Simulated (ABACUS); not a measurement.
## Geometry relaxation, with input and output: Nb (part 1 of 2)

- system: Nb (Im-3m, 1 atom in the cell)
- method: Kohn-Sham DFT of a periodic cell, M06-L, SG15 ONCV 1.2 PBE, no spin polarisation (ABACUS 3.10.1)

The structure derives from an entry of the Crystallography Open Database.

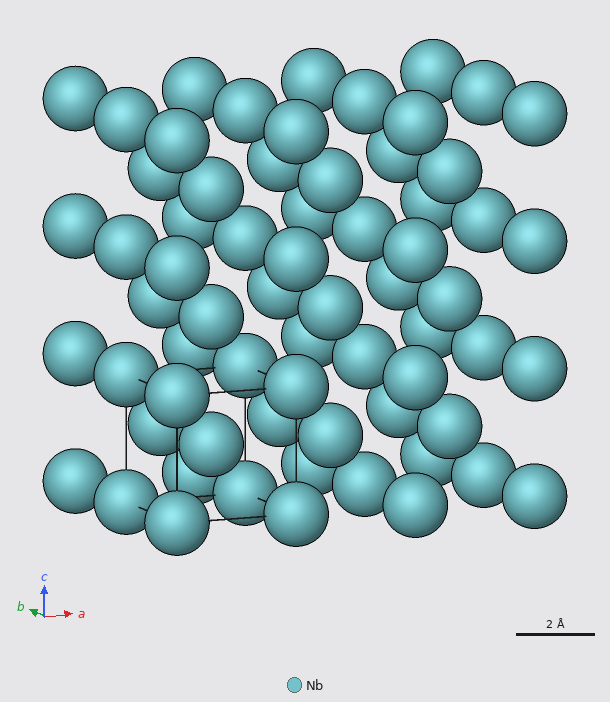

**Figure 1.** The structure as given in the input (spheres-only view of the cell 2 times as large as that of the calculation, set on its symmetry axes, repeated 3 × 2 × 3, seen slightly off an axis).

Input file:
```python
"""ABACUS run from a structure file: ASE reads it, the script writes STRU, KPT and INPUT."""
import re
import subprocess
import spglib
from ase import Atoms
from ase.io import read
from ase.units import Bohr

atoms = read("Nb.cif")
cell, frac, numbers = spglib.standardize_cell((atoms.cell[:], atoms.get_scaled_positions(), atoms.numbers), to_primitive=True, symprec=1e-4)
atoms = Atoms(numbers=numbers, cell=cell, scaled_positions=frac, pbc=True)  # the primitive cell
atoms = atoms[(-atoms.numbers).argsort(kind="stable")]  # ABACUS lists atoms element by element
pseudo = {'Nb': 'Nb_ONCV_PBE-1.2.upf'}
orbital = {}
magmoms = None
kmesh = [7, 7, 7]
params = {
    'suffix': 'Nb',
    'calculation': 'cell-relax',
    'basis_type': 'pw',
    'pseudo_dir': './',
    'symmetry': 1,
    'dft_functional': 'MGGA_X_M06_L+MGGA_C_M06_L',
    'ecutwfc': 95,
    'pseudo_rcut': 10,
    'nspin': 1,
    'nbands': 11,
    'ks_solver': 'dav',
    'smearing_method': 'fd',
    'smearing_sigma': 0.00367493,
    'scf_thr': 1e-08,
    'scf_nmax': 100,
    'mixing_type': 'broyden',
    'mixing_beta': 0.7,
    'cal_force': 1,
    'cal_stress': 1,
    'mixing_tau': 1,
    'relax_nmax': 60,
    'force_thr_ev': 0.02,
    'relax_method': 'cg',
    'out_stru': 1,
    'stress_thr': 0.5,
    'kpar': 4,
}

symbols = atoms.get_chemical_symbols()
elements = list(dict.fromkeys(symbols))
lines = ["ATOMIC_SPECIES"] + [f"{e} {atoms.get_masses()[symbols.index(e)]:.4f} {pseudo[e]}" for e in elements]
if orbital:
    lines += ["", "NUMERICAL_ORBITAL"] + [orbital[e] for e in elements]
lines += ["", "LATTICE_CONSTANT", f"{1 / Bohr:.10f}", "", "LATTICE_VECTORS"]
lines += [" ".join(f"{x:.10f}" for x in v) for v in atoms.cell]
lines += ["", "ATOMIC_POSITIONS", "Direct"]
for e in elements:
    lines += ["", e, "0.0", str(symbols.count(e))]
    for i, p in enumerate(atoms.get_scaled_positions(wrap=False)):
        if symbols[i] == e:
            mag = "" if magmoms is None else " mag " + " ".join(str(x) for x in (magmoms[i] if isinstance(magmoms[i], list) else [magmoms[i]]))
            lines.append(" ".join(f"{x:.10f}" for x in p) + " 1 1 1" + mag)
open("STRU", "w").write("\n".join(lines) + "\n")
open("KPT", "w").write("K_POINTS\n0\nGamma\n%d %d %d 0 0 0\n" % tuple(kmesh))
open("INPUT", "w").write("INPUT_PARAMETERS\n" + "".join(f"{k:<20s}{v}\n" for k, v in params.items()))

done = subprocess.run(['mpirun', '-np', '4', 'abacus'])
if done.returncode:
    raise SystemExit(done.returncode)
log = open("OUT.Nb/running_cell-relax.log").read()
print("final energy (eV):", re.findall(r"FINAL_ETOT_IS (\S+)", log))
```

File Nb.cif:
```
data_Nb
_cell_length_a 3.32790000
_cell_length_b 3.32790000
_cell_length_c 3.32790000
_cell_angle_alpha 90.00000000
_cell_angle_beta 90.00000000
_cell_angle_gamma 90.00000000
_space_group_name_H-M_alt 'Im-3m'
_space_group_name_Hall '-I 4 2 3'
_space_group_IT_number 229
loop_
_space_group_symop_operation_xyz
'x,y,z'
'-x,-y,-z'
'-y,x,z'
'y,-x,-z'
'-x,-y,z'
'x,y,-z'
'y,-x,z'
'-y,x,-z'
'x,-y,-z'
'-x,y,z'
'-y,-x,-z'
'y,x,z'
'-x,y,-z'
'x,-y,z'
'y,x,-z'
'-y,-x,z'
'z,x,y'
'-z,-x,-y'
'z,-y,x'
'-z,y,-x'
'z,-x,-y'
'-z,x,y'
'z,y,-x'
'-z,-y,x'
'-z,x,-y'
'z,-x,y'
'-z,-y,-x'
'z,y,x'
'-z,-x,y'
'z,x,-y'
'-z,y,x'
'z,-y,-x'
'y,z,x'
'-y,-z,-x'
'x,z,-y'
'-x,-z,y'
'-y,z,-x'
'y,-z,x'
'-x,z,y'
'x,-z,-y'
'-y,-z,x'
'y,z,-x'
'-x,-z,-y'
'x,z,y'
'y,-z,-x'
'-y,z,x'
'x,-z,y'
'-x,z,-y'
'x+1/2,y+1/2,z+1/2'
'-x+1/2,-y+1/2,-z+1/2'
'-y+1/2,x+1/2,z+1/2'
'y+1/2,-x+1/2,-z+1/2'
'-x+1/2,-y+1/2,z+1/2'
'x+1/2,y+1/2,-z+1/2'
'y+1/2,-x+1/2,z+1/2'
'-y+1/2,x+1/2,-z+1/2'
'x+1/2,-y+1/2,-z+1/2'
'-x+1/2,y+1/2,z+1/2'
'-y+1/2,-x+1/2,-z+1/2'
'y+1/2,x+1/2,z+1/2'
'-x+1/2,y+1/2,-z+1/2'
'x+1/2,-y+1/2,z+1/2'
'y+1/2,x+1/2,-z+1/2'
'-y+1/2,-x+1/2,z+1/2'
'z+1/2,x+1/2,y+1/2'
'-z+1/2,-x+1/2,-y+1/2'
'z+1/2,-y+1/2,x+1/2'
'-z+1/2,y+1/2,-x+1/2'
'z+1/2,-x+1/2,-y+1/2'
'-z+1/2,x+1/2,y+1/2'
'z+1/2,y+1/2,-x+1/2'
'-z+1/2,-y+1/2,x+1/2'
'-z+1/2,x+1/2,-y+1/2'
'z+1/2,-x+1/2,y+1/2'
'-z+1/2,-y+1/2,-x+1/2'
'z+1/2,y+1/2,x+1/2'
'-z+1/2,-x+1/2,y+1/2'
'z+1/2,x+1/2,-y+1/2'
'-z+1/2,y+1/2,x+1/2'
'z+1/2,-y+1/2,-x+1/2'
'y+1/2,z+1/2,x+1/2'
'-y+1/2,-z+1/2,-x+1/2'
'x+1/2,z+1/2,-y+1/2'
'-x+1/2,-z+1/2,y+1/2'
'-y+1/2,z+1/2,-x+1/2'
'y+1/2,-z+1/2,x+1/2'
'-x+1/2,z+1/2,y+1/2'
'x+1/2,-z+1/2,-y+1/2'
'-y+1/2,-z+1/2,x+1/2'
'y+1/2,z+1/2,-x+1/2'
'-x+1/2,-z+1/2,-y+1/2'
'x+1/2,z+1/2,y+1/2'
'y+1/2,-z+1/2,-x+1/2'
'-y+1/2,z+1/2,x+1/2'
'x+1/2,-z+1/2,y+1/2'
'-x+1/2,z+1/2,-y+1/2'
loop_
_atom_site_label
_atom_site_type_symbol
_atom_site_symmetry_multiplicity
_atom_site_Wyckoff_symbol
_atom_site_fract_x
_atom_site_fract_y
_atom_site_fract_z
_atom_site_occupancy
Nb1 Nb 2 a 0.0000000000 0.0000000000 0.0000000000 1
```

File INPUT:
```
INPUT_PARAMETERS
suffix              Nb
calculation         cell-relax
basis_type          pw
pseudo_dir          ./
symmetry            1
dft_functional      MGGA_X_M06_L+MGGA_C_M06_L
ecutwfc             95
pseudo_rcut         10
nspin               1
nbands              11
ks_solver           dav
smearing_method     fd
smearing_sigma      0.00367493
scf_thr             1e-08
scf_nmax            100
mixing_type         broyden
mixing_beta         0.7
cal_force           1
cal_stress          1
mixing_tau          1
relax_nmax          60
force_thr_ev        0.02
relax_method        cg
out_stru            1
stress_thr          0.5
kpar                4
```

File STRU:
```
ATOMIC_SPECIES
Nb 92.9064 Nb_ONCV_PBE-1.2.upf

LATTICE_CONSTANT
1.8897261258

LATTICE_VECTORS
-1.6639500000 1.6639500000 1.6639500000
1.6639500000 -1.6639500000 1.6639500000
1.6639500000 1.6639500000 -1.6639500000

ATOMIC_POSITIONS
Direct

Nb
0.0
1
-0.0000000000 0.0000000000 0.0000000000 1 1 1
```

File KPT:
```
K_POINTS
0
Gamma
7 7 7 0 0 0
```

Run on 4 threads of Intel Xeon (Granite Rapids), 64 GiB of memory available, shared host.

Launch command:
```bash
OMP_NUM_THREADS=1 python run_abacus.py > log
```

Output:
```
ABACUS v3.10.1

               Atomic-orbital Based Ab-initio Computation at UStc

 ------------------------------------------------------------------------------------

 READING GENERAL INFORMATION
                           global_out_dir = OUT.Nb/
                           global_in_card = INPUT
                               pseudo_dir = ./
                              orbital_dir =
                                    DSIZE = 4
                                    GSIZE = 1

 READING UNITCELL INFORMATION
                                    ntype = 1
                  lattice constant (Bohr) = 1.88973
              lattice constant (Angstrom) = 1

 READING ATOM TYPE 1
                               atom label = Nb
                      L=0, number of zeta = 1
                      L=1, number of zeta = 1
                      L=2, number of zeta = 1
             number of atom for this type = 1

                        TOTAL ATOM NUMBER = 1
DIRECT COORDINATES
    atom                   x                   y                   z     mag                  vx                  vy                  vz
taud_Nb1            0.0000000000        0.0000000000        0.0000000000  0.0000        0.0000000000        0.0000000000        0.0000000000

                          Volume (Bohr^3) = 124.359
                             Volume (A^3) = 18.4281

 Lattice vectors: (Cartesian coordinate: in unit of a_0)
             -1.66395            +1.66395            +1.66395
             +1.66395            -1.66395            +1.66395
             +1.66395            +1.66395            -1.66395
 Reciprocal vectors: (Cartesian coordinate: in unit of 2 pi/a_0)
                   +0            +0.30049            +0.30049
             +0.30049                  +0            +0.30049
             +0.30049            +0.30049                  +0
 The esolver type has been set to : ksdft_pw

                PAO radial cut off (Bohr) = 10

 Read in pseudopotential file is Nb_ONCV_PBE-1.2.upf
                     pseudopotential type = NC
          exchange-correlation functional = PBE
                 nonlocal core correction = 0
                        valence electrons = 13
                                     lmax = 2
                           number of zeta = 0
                     number of projectors = 6
                           L of projector = 0
                           L of projector = 0
                           L of projector = 1
                           L of projector = 1
                           L of projector = 2
                           L of projector = 2
 XC functional updated to : MGGA_X_M06_L+MGGA_C_M06_L
          exchange-correlation functional = MGGA_X_M06_L+MGGA_C_M06_L
     initial pseudo atomic orbital number = 0

 SETUP THE ELECTRONS NUMBER
            electron number of element Nb = 13
      total electron number of element Nb = 13
            AUTOSET number of electrons:  = 13
                           occupied bands = 7
                                   NBANDS = 11
                                   NLOCAL = 9

%%%%%%%%%%%%%%%%%%%%%%%%%%%%%%%%%%%%%%%%%%%%%%%%%%%%%%%%%%%%%%%%%%%%%%%%%%%%%%%%%%%%%%%%%%%%%%%%%%%%%%%%%%
 Warning: the number of valence electrons in pseudopotential > 5 for Nb: [Kr] 4d4 5s1
 Pseudopotentials with additional electrons can yield (more) accurate outcomes, but may be less efficient.
 If you're confident that your chosen pseudopotential is appropriate, you can safely ignore this warning.
%%%%%%%%%%%%%%%%%%%%%%%%%%%%%%%%%%%%%%%%%%%%%%%%%%%%%%%%%%%%%%%%%%%%%%%%%%%%%%%%%%%%%%%%%%%%%%%%%%%%%%%%%%

 SETUP THE PLANE WAVE BASIS
 energy cutoff for charge/potential (unit:Ry) = 380
            fft grid for charge/potential = [ 36, 36, 36 ]
                        fft grid division = [ 1, 1, 1 ]
        big fft grid for charge/potential = [ 36, 36, 36 ]
                                     nbxx = 46656
                                     nrxx = 46656

 SETUP PLANE WAVES FOR CHARGE/POTENTIAL
                    number of plane waves = 15587
                         number of sticks = 841

 PARALLEL PW FOR CHARGE/POTENTIAL
     PROC   COLUMNS(POT)             PW
        1            841          15587
 --------------- sum -------------------
        1            841          15587
                            number of |g| = 176
                                  max |g| = 34.1312
                                  min |g| = 0

----------- Double Check Mixing Parameters Begin ------------
mixing_type: broyden
mixing_beta: 0.7
mixing_gg0: 1
mixing_gg0_min: 0.1
mixing_ndim: 8
----------- Double Check Mixing Parameters End ------------

 LATTICE VECTORS: (CARTESIAN COORDINATE: IN UNIT OF A0)
             -1.66395            +1.66395            +1.66395
             +1.66395            -1.66395            +1.66395
             +1.66395            +1.66395            -1.66395
                       right hand lattice = 1
                                   NORM_A = 2.88205
                                   NORM_B = 2.88205
                                   NORM_C = 2.88205
                           ALPHA (DEGREE) = 109.471
                           BETA  (DEGREE) = 109.471
                           GAMMA (DEGREE) = 109.471

 The lattice vectors have been changed (STRU_SIMPLE.cif)

(for optimal symmetric configuration:)
                             BRAVAIS TYPE = 2
                     BRAVAIS LATTICE NAME = 02. Cubic I (body-centered)
                                    ibrav = 2
                                    IBRAV = 2
                                  BRAVAIS = BODY CENTERED CUBIC
                       LATTICE CONSTANT A = 3.3279
Original cell was already a primitive cell.
                        ROTATION MATRICES = 48
              PURE POINT GROUP OPERATIONS = 48
                   SPACE GROUP OPERATIONS = 48
                              POINT GROUP = O_h
               POINT GROUP IN SPACE GROUP = O_h

 SETUP K-POINTS
                                    nspin = 1
                   Input type of k points = Monkhorst-Pack(Gamma)
                                   nkstot = 343
                       right hand lattice = 1
(for reciprocal lattice: )
                             BRAVAIS TYPE = 3
                     BRAVAIS LATTICE NAME = 03. Cubic F (face-centered)
                                    ibrav = 3
                       right hand lattice = 1
(for k-lattice: )
                             BRAVAIS TYPE = 3
                     BRAVAIS LATTICE NAME = 03. Cubic F (face-centered)
                                    ibrav = 3
                       right hand lattice = 1
                        ROTATION MATRICES = 48
                               nkstot_ibz = 20
K-POINTS REDUCTION ACCORDING TO SYMMETRY
     IBZ    DIRECT_X    DIRECT_Y    DIRECT_Z  WEIGHT  ibz2bz
       1  0.00000000  0.00000000  0.00000000  0.0029       0
       2 -0.14285714  0.14285714  0.00000000  0.0350       1
       3 -0.28571429  0.28571429  0.00000000  0.0350       2
       4 -0.42857143  0.42857143  0.00000000  0.0350       3
       5 -0.14285714 -0.14285714  0.28571429  0.0700       8
       6 -0.14285714 -0.28571429  0.42857143  0.1399       9
       7  0.42857143  0.42857143  0.14285714  0.0700      10
       8  0.42857143  0.28571429  0.28571429  0.0700      16
       9 -0.14285714 -0.14285714  0.42857143  0.0233      57
      10  0.42857143  0.28571429  0.14285714  0.0700      58
      11 -0.14285714  0.14285714  0.14285714  0.0175      62
      12  0.28571429  0.28571429  0.28571429  0.0233      65
      13  0.28571429  0.14285714 -0.28571429  0.0700      68
      14 -0.42857143  0.42857143  0.14285714  0.0700      74
      15 -0.42857143  0.28571429  0.28571429  0.0700      75
      16  0.42857143  0.28571429  0.42857143  0.0700      81
      17  0.28571429  0.28571429 -0.28571429  0.0175     117
      18 -0.42857143  0.42857143  0.28571429  0.0700     123
      19  0.42857143  0.42857143  0.42857143  0.0233     130
      20 -0.42857143  0.42857143  0.42857143  0.0175     172

                               nkstot now = 20
[... K-POINTS DIRECT COORDINATES: 20 rows ...]

           k-point number in this process = 5
       minimum distributed K point number = 5
[... stars of the k points ...]

[... K-POINTS CARTESIAN COORDINATES: 5 rows ...]

[... K-POINTS DIRECT COORDINATES: 5 rows ...]

 SETUP PLANE WAVES FOR WAVE FUNCTIONS
     energy cutoff for wavefunc (unit:Ry) = 95
              fft grid for wave functions = [ 36, 36, 36 ]
                    number of plane waves = 2315
                         number of sticks = 233

 PARALLEL PW FOR WAVE FUNCTIONS
     PROC   COLUMNS(POT)             PW
        1            233           2315
 --------------- sum -------------------
        1            233           2315

 SETUP NONLOCAL PSEUDOPOTENTIALS IN PLANE WAVE BASIS
 Nb non-local projectors:
 projector 1 L=0
 projector 2 L=0
 projector 3 L=1
 projector 4 L=1
 projector 5 L=2
 projector 6 L=2
      TOTAL NUMBER OF NONLOCAL PROJECTORS = 18

 Init Non-Local PseudoPotential table :
 Init Non-Local-Pseudopotential done.

                                     npwx = 1961

 -------------------------------------------
 STEP OF RELAXATION : 1
 -------------------------------------------
                                 init_chg = atomic

 PW ALGORITHM --------------- ION=   1  ELEC=   1--------------------------------
 Notice: Threshold on eigenvalues was too large.
 hsover_error=0.13 > DRHO=0.0741232
 Origin diag ethr = 0.01
 New diag ethr = 0.000570178

 Density error is 0.0693332625602
                          Error Threshold = 0.000570178310088
----------------------------------------------------------
     Energy           Rydberg                 eV
----------------------------------------------------------
 E_KohnSham     -114.1473179585      -1553.0539356530
 E_Harris       -115.3015041547      -1568.7574444744
 E_Fermi        1.3327195041         18.1325790921
----------------------------------------------------------
```
